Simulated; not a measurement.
Zr4O8 (charge −1): single-point calculation

- system: Zr4O8, charge −1, multiplicity 2
- method: UHF-MP2, frozen core/def2-SVPD

The geometry comes from this level: PBE-D4/def2-SVP.

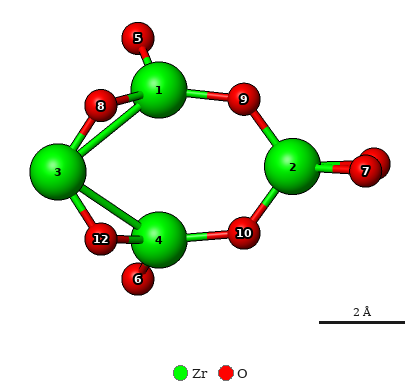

Figure 1. The structure as given in the input (ball-and-stick view, seen at a tilt; atoms are numbered from 1 in the order of the input). Sticks mark near contacts. Bond lengths as drawn: O–Zr 1.79 to 2.09 Å and Zr–Zr 3.32 Å.

Input:
```yaml
crystal:
  periodic: [false, false, false]
  atoms:
    - {symbol: Zr, position_ang: [-0.215856, -1.101417, 1.689382]}
    - {symbol: Zr, position_ang: [1.017159, 1.980576, 0.209878]}
    - {symbol: Zr, position_ang: [-0.524935, -3.384993, -0.703130]}
    - {symbol: Zr, position_ang: [-1.160935, -0.262918, -1.642010]}
    - {symbol: O, position_ang: [-1.294459, -1.259544, 3.107403]}
    - {symbol: O, position_ang: [-2.811030, 0.083987, -2.238837]}
    - {symbol: O, position_ang: [2.632005, 3.117491, 0.036912]}
    - {symbol: O, position_ang: [0.437107, -2.899691, 0.842850]}
    - {symbol: O, position_ang: [0.858137, 0.619066, 1.612848]}
    - {symbol: O, position_ang: [0.012800, 1.368440, -1.359836]}
    - {symbol: O, position_ang: [1.452465, 3.891153, 0.567689]}
    - {symbol: O, position_ang: [-0.402448, -2.152160, -2.123150]}
basis:
  gaussian: {orbitals: def2-SVPD, initial_orbitals: start.molden}
total_charge: -1
magnetization: {spin_polarized: true, initial_magnetization: 1}
correlation: {method: mp2}
scf: {omitted_lower_state_checks: [starts]}
output: {orbitals: {seedname: orbitals}}
```

Hardware: 4 threads of Intel Xeon @ 2.50GHz, 180 GiB of memory available, shared host.

Launch command:
```bash
dft run in.yaml --threads 4 --pin off --events-out ev --progress --plain --max-ram 6963MiB
```

The program's output:
```
Functional definition: HF
  name "HF"
  cite "Fock, Z. Phys. 61, 126 (1930) doi:10.1007/BF01340294"
  parent pbe
  exchange = exact_x
  correlation = 0
these checks for a lower state are left out or cut short: starts
3046 factors; integrals over basis functions are off by at most 7.4e-4 eV
mean field evaluation 1: about -21358.5980 eV, gradient 2.7e1 eV
mean field evaluation 2: about -21363.0702 eV, gradient 3.7e0 eV
mean field evaluation 4: about -21363.5697 eV, gradient 2.4e-1 eV
mean field evaluation 8: about -21363.6534 eV, gradient 6.9e-3 eV
mean field -21363.65340373 eV, -785.0997817827 hartree, gradient 2.7e-6 eV, S^2 1.376431; 0 other end points of the search recorded, 0 dependent functions left out
8 core orbitals not correlated: weight in the atoms' cores, before any rotation towards them, 1.000 or more for the frozen orbitals, at most 0.000 for the correlated occupied ones
reference -21363.65340373 eV, -785.0997817827 hartree; 49, 48 occupied and 263, 264 virtual orbitals, 3046 factors
second order -72.98338122 eV of doubles, -0.00000000 eV of singles
Total energy: -21436.63678495 eV, -787.7818715727 hartree
Checks for a lower state left out: starts
```

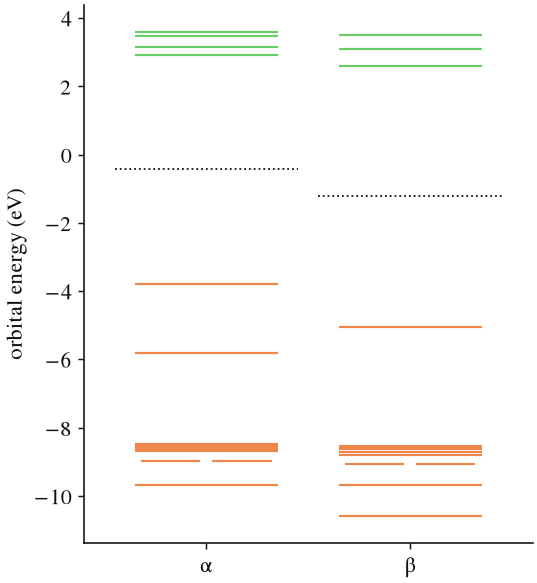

Figure 2. Orbital energies near the frontier for α and β spins; the dotted line parts filled from empty levels, and levels within 0.02 eV of each other stand side by side. α: highest filled −3.79 eV, lowest empty 2.93 eV, 6.72 eV apart; β: highest filled −5.05 eV, lowest empty 2.61 eV, 7.66 eV apart.

Key numbers:

- outcome: converged
- total energy: −21436.6368 eV
- mean-field energy: −21363.6534 eV
- ⟨S²⟩: 1.376
- SCF solution under orbital rotations: stable
- HOMO (either spin): −3.79 eV
- LUMO (either spin): 2.61 eV
- wall time: 2.4 min (CPU time 8.1 min)
- peak memory: 2.2 GiB

⟨S²⟩ is 1.38 against 0.75 for a pure state: the solution is spin-contaminated.
